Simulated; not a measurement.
# Run report: MgF2, field-gradient calculation

MgF2 (6 atoms in the cell), computed with DFT, PBE, plane-wave PAW, default files, scalar-relativistic, no spin polarisation.

The structure derives from a Materials Project entry.

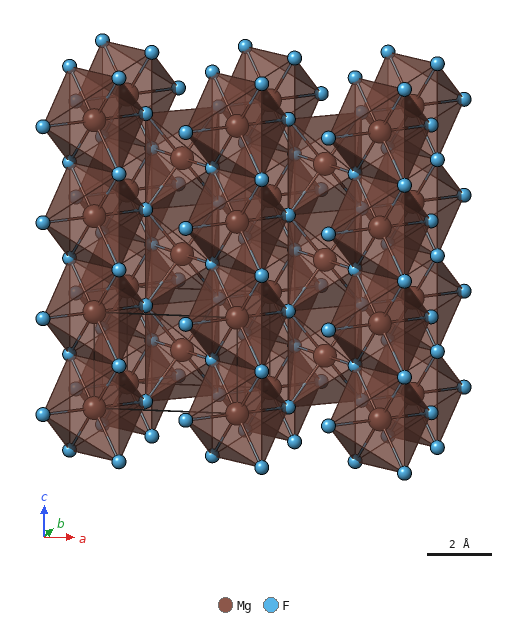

Fig. 1: The input geometry (polyhedral view of the cell of the calculation, repeated 2 × 1 × 3, seen slightly off an axis; polyhedra are completed across the faces of the cell).

**Input file**
```yaml
crystal:
  lattice:
    - [4.643975, 0.0, 0.0]
    - [0.0, 4.734953, 0.0]
    - [0.0, 0.0, 3.09233]
  atoms:
    - { symbol: Mg, position: [0.5, 0.5, 0.5] }
    - { symbol: Mg, position: [0.0, 0.0, 0.0] }
    - { symbol: F, position: [0.785832, 0.179816, 0.5] }
    - { symbol: F, position: [0.214168, 0.820184, 0.5] }
    - { symbol: F, position: [0.285832, 0.320184, 0.0] }
    - { symbol: F, position: [0.714168, 0.679816, 0.0] }
kpoints:
  mp_grid: { grid: [7, 7, 11] }
scf:
  occupations: { method: fermi_dirac, width: 0.01 }
hamiltonian:
  xc: pbe
  pseudopotentials: { kind: paw }
output:
  forces: true
  stress: true
  populations: true
  efg: { quadrupole_moments_barn: { Mg: 0.1994 }, contact_densities: true }
```

Run on 1 thread of Arm Neoverse N1, 54 GiB of memory available, shared host.

Command:
```bash
dft run input.yaml --threads 1 --pin off --max-ram 3072MiB --backend cpu --events-out ev --progress --plain --runs-dir out
```

**Log**
```
Engine: dft, aarch64-unknown-linux-gnu
Pseudopotentials: kind: paw
Pseudopotential: Mg, paw, valence charge 10, recommended cutoff 420 eV (normal), Mg.paw
Pseudopotential: F, paw, valence charge 7, recommended cutoff 420 eV (normal), F.paw
Functional definition: PBE
  parameter kappa = 0.804
  parameter beta = 0.06672455060314922
  exchange = pbe_x(kappa = kappa, mu = beta*pi^2/3)
  correlation = pbe_c(beta = beta)
Crystal: 6 atoms, lattice volume = 67.997 Å³
Basis set: ecut = 420 eV, 1319 PW (Γ), exchange–correlation on 64×64×48 points (8 copies of the dense FFT grid, shifted against one another)
Bands: 30, of which v1, the nominal top of the filled ones, is band 24 counted from 1 (23 counted from 0)
Symmetry: 8 space group operations
Space group: Pnnm (ITA 58), of the structure as read, at distance tolerance 4.1e-5 Å
k-points: 96 of 539
Non-local potential: Mg, projectors of the file, l = 0: 3, l = 1: 2, l = 2: 1
Non-local potential: F, projectors of the file, l = 0: 2, l = 1: 2, l = 2: 1
PAW form: soft (Blöchl's): semilocal exchange-correlation on the pseudo side does not see the compensation charge
PAW one-centre angular grid: Mg, 110 points (default); XC on 64 Gauss nodes
PAW one-centre angular grid: F, 110 points (default); XC on 64 Gauss nodes
Initial density: superposition of atomic densities (neutral atoms: chi_scale 0, normalization atom), corrected by the library's trained network
Initial wavefunctions: pseudopotential atomic-orbital guess
Functional: x = pbe(κ = 0.804, μ = 0.2195149727645171), c = pbe(β = 0.06672455060314922)
SCF iter   1: F=—  HF=-7091.095320 eV  |F-HF|=—  |Δ(HF+E_count)|=         —  Δρ=6.91e-4  dr2=2.05e-4  ethr=1.77e-3  ⟨swp⟩=6.1  Hψ=13188  notcnv=0
preconditioner: auto → Resta (q_TF=auto, 2.574 Å⁻¹)  ε∞=2.7  [insulator: Δε(μ)=6.870 eV  Ē_g=19.300 eV  σ=0.010 eV  W_gap=1.00  n_scr=18 (ndim 8)  ℏωp=25.5 eV  f_vac=0.098  D(μ)=0.00/eV (n_scr^D=0)  ε∞_Penn≈2.7]
SCF iter   2: F=—  HF=-7091.095355 eV  |F-HF|=—  |Δ(HF+E_count)|=   3.47e-5  Δρ=3.89e-4  dr2=8.22e-5  ethr=4.28e-7  ⟨swp⟩=2.6  Hψ=6455  notcnv=0  defer=179
SCF iter   3: F=—  HF=-7091.095666 eV  |F-HF|=—  |Δ(HF+E_count)|=   3.11e-4  Δρ=2.02e-4  dr2=2.14e-5  ethr=1.71e-7  ⟨swp⟩=2.0  Hψ=5402  notcnv=0  defer=179
SCF iter   4: F=—  HF=-7091.095665 eV  |F-HF|=—  |Δ(HF+E_count)|=   7.16e-7  Δρ=5.66e-5  dr2=1.19e-6  ethr=4.46e-8  ⟨swp⟩=2.3  Hψ=4179  notcnv=0  defer=179
SCF iter   5: F=—  HF=-7091.095665 eV  |F-HF|=—  |Δ(HF+E_count)|=   3.27e-7  Δρ=3.47e-5  dr2=4.17e-7  ethr=2.49e-9  ⟨swp⟩=2.0  Hψ=4741  notcnv=0  defer=179
SCF iter   6: F=-7091.095666 eV  HF=-7091.095666 eV  |F-HF|=2.84e-9  |Δ(HF+E_count)|=   6.34e-7  Δρ=6.74e-6  dr2=1.36e-8  ethr=2.08e-10  ⟨swp⟩=6.3  Hψ=12752  notcnv=0
SCF 1 converged in 6 iterations: F = -7091.095666 eV  dr2 = 1.36e-8
  greatest PAW one-centre occupation: 1.000 electrons in one spin orbital (limit 2), on the Mg atom at site 1 (counted from 0), in its partial waves of l = 0
```

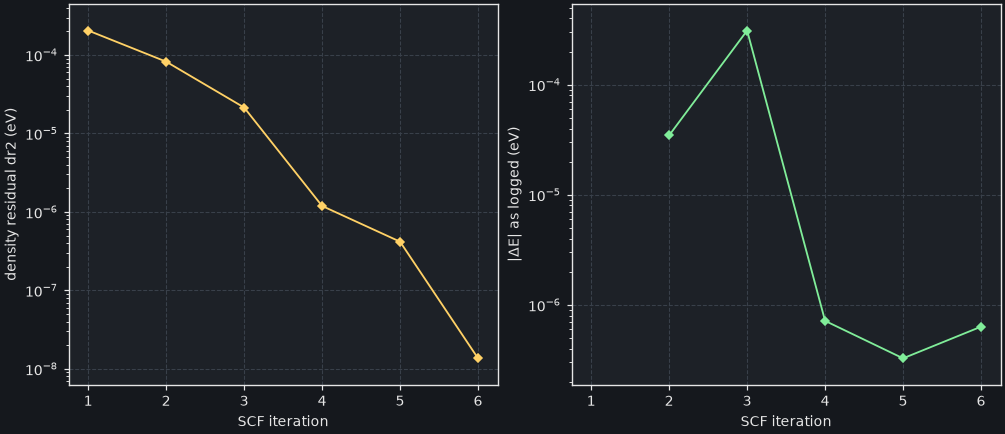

Fig. 2: Convergence of the self-consistent field: density residual dr2 and size of the energy change against the SCF iteration. The residual falls at every step.

```
SCF converged after 6 iterations
Free energy (F): -7091.095666 eV
Harris-Foulkes:  -7091.095666 eV  (|F-HF|=2.84e-9)
Internal energy: -7091.095666 eV  (E = F + TS)
E sigma→0 (E₀):  -7091.095666 eV
Fermi energy:    5.454396 eV
--- Per-component energies (eV) ---
  E_band       = -837.041305
  E_kinetic    = 985.161305
  E_local      = -5368.898268  (includes V_loc(G=0)·N_el)
  E_nonlocal   = 483.607861
  E_hartree    = 1936.092808
  E_xc         = -380.239297
  E_vxc        = -487.831927  (∫ρ·V_xc dr)
  E_paw        = -1387.944454  (= ΣΔE_a)
  E_vpaw       = -321.281080  (= ΣTr[D̂ρ^β])
  E_aug_tail   = 0.008429  (compensation charges beyond the density's cutoff)
  E_ewald      = -3358.884048
  E_smearing   = -0.000000  (= −TS)
  E_closure    = 0.000000  (closes the sum)
  Σ components = -7091.095666   (vs F -7091.095666, Δ=0.00e0)
--- Forces (eV/Å), atoms counted from 1 ---
  atom   1  Mg     0.00000000     0.00000000     0.00000000
  atom   2  Mg     0.00000000     0.00000000     0.00000000
  atom   3  F      0.07211264     0.02312493     0.00000000
  atom   4  F     -0.07211264    -0.02312493     0.00000000
  atom   5  F      0.07211264    -0.02312493     0.00000000
  atom   6  F     -0.07211264     0.02312493     0.00000000
  max |Σ_I F_I| component: 6.94e-18 eV/Å
--- Stress (GPa, compression-positive) ---
        0.052510       0.000000       0.000000
        0.000000      -0.032576       0.000000
        0.000000       0.000000      -0.122318
  P = ⅓ Tr σ = -0.0341 GPa (-0.341 kbar)
--- PAW observables at the nuclei: V_zz in 10²¹ V/m², potentials from the cell's mean, atoms counted from 1 ---
  atom   1  Mg V_zz =    +0.657704   η = 0.3840   by run symmetry: allowed   C_q = +3.1711 MHz
            electrostatic potential = -1099.897297 V   contact ρ = 7795.254248 e/Å³
  atom   2  Mg V_zz =    +0.657704   η = 0.3840   by run symmetry: allowed   C_q = +3.1711 MHz
            electrostatic potential = -1099.897297 V   contact ρ = 7795.254248 e/Å³
  atom   3  F  V_zz =    -5.165937   η = 0.3661   by run symmetry: allowed
            electrostatic potential = -735.815948 V   contact ρ = 3125.650615 e/Å³
  atom   4  F  V_zz =    -5.165937   η = 0.3661   by run symmetry: allowed
            electrostatic potential = -735.815948 V   contact ρ = 3125.650615 e/Å³
  atom   5  F  V_zz =    -5.165937   η = 0.3661   by run symmetry: allowed
            electrostatic potential = -735.815948 V   contact ρ = 3125.650615 e/Å³
  atom   6  F  V_zz =    -5.165937   η = 0.3661   by run symmetry: allowed
            electrostatic potential = -735.815948 V   contact ρ = 3125.650615 e/Å³
--- Band table (eV; the first three rows and the last of 96) ---
  k-point 0: bands = ["-68.9715", "-68.9708", "-35.7472", "-35.7467", "-35.7229", "-35.7226", "-35.7191", "-35.7162", "-18.5193", "-17.7806", "-17.7588", "-17.7194", "-1.8188", "-0.2751", "-0.0959", "0.2506", "0.2581", "0.2802", "0.8868", "0.9208", "1.3481", "1.7611", "1.7646", "2.0150", "8.8916", "14.0077", "14.1411", "15.3846", "16.4498", "17.3380"]
  k-point 1: bands = ["-68.9714", "-68.9707", "-35.7464", "-35.7459", "-35.7228", "-35.7225", "-35.7220", "-35.7192", "-18.4914", "-17.7757", "-17.7548", "-17.7222", "-1.7687", "-0.2244", "-0.0689", "0.1809", "0.2532", "0.2749", "0.8183", "0.8429", "1.1929", "1.7344", "1.7416", "1.9800", "9.1389", "14.1983", "14.3166", "15.4932", "16.4651", "17.3001"]
  k-point 2: bands = ["-68.9709", "-68.9704", "-35.7443", "-35.7438", "-35.7296", "-35.7273", "-35.7227", "-35.7223", "-18.4122", "-17.7624", "-17.7439", "-17.7338", "-1.6250", "-0.0980", "0.0016", "0.0116", "0.1651", "0.3362", "0.6509", "0.6520", "0.8084", "1.6559", "1.6742", "1.8733", "9.8076", "14.7228", "14.7955", "15.7020", "16.5005", "17.1929"]
  k-point 95: bands = ["-68.9694", "-68.9694", "-35.7540", "-35.7538", "-35.7370", "-35.7369", "-35.7225", "-35.7223", "-17.9153", "-17.9064", "-17.7626", "-17.7576", "-1.4782", "-1.4515", "-0.7494", "-0.7465", "0.4448", "0.6382", "0.7136", "0.8681", "1.4484", "1.4909", "1.5602", "1.5866", "14.5409", "14.8867", "15.1571", "15.2286", "16.4420", "16.5560"]
--- Löwdin populations: 6 sites ---
  site symbol       q [e]
     0     Mg      8.3438
     1     Mg      8.3438
     2      F      7.7782
     3      F      7.7782
     4      F      7.7782
     5      F      7.7782
  spilling = 0.004159 (of n_electrons = 48.000000)
```

**File populations.tsv**
```
# site	symbol	l	j	q
# orbitals = lowdin
# n_electrons = 48.000000
# spilling = 0.004159
0	Mg	0_2S	-	1.998392
0	Mg	0_3S	-	0.345570
0	Mg	1_2P	-	5.999844
1	Mg	0_2S	-	1.998392
1	Mg	0_3S	-	0.345570
1	Mg	1_2P	-	5.999844
2	F	0_2S	-	1.927444
2	F	1_2P	-	5.850740
3	F	0_2S	-	1.927444
3	F	1_2P	-	5.850740
4	F	0_2S	-	1.927444
4	F	1_2P	-	5.850740
5	F	0_2S	-	1.927444
5	F	1_2P	-	5.850740
```

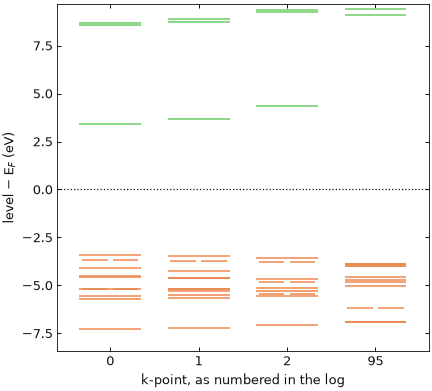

Fig. 3: Kohn–Sham levels near the Fermi level (dotted) at the few k-points that the log prints; levels within 0.02 eV of each other stand side by side. Among these points the highest filled and lowest empty levels are 6.88 eV apart, which is the gap on the mesh.

**Summary**

| quantity | value |
| --- | --- |
| outcome | converged |
| space group (tolerance 0.01 Å) | Pnnm (58) |
| electrons treated | 48 |
| free energy | −7091.0957 eV |
| Fermi energy | 5.454 eV |
| gap on the k-point mesh | 6.88 eV |
| pressure | −0.03 GPa |
| field gradient V_zz (10²¹ V/m²) | Mg 0.66, Mg 0.66, F −5.17, F −5.17, F −5.17, F −5.17 |
| largest force (length of the vector) | 0.076 eV/Å |
| wall time | 23 s |
| peak memory | 0.42 GiB |
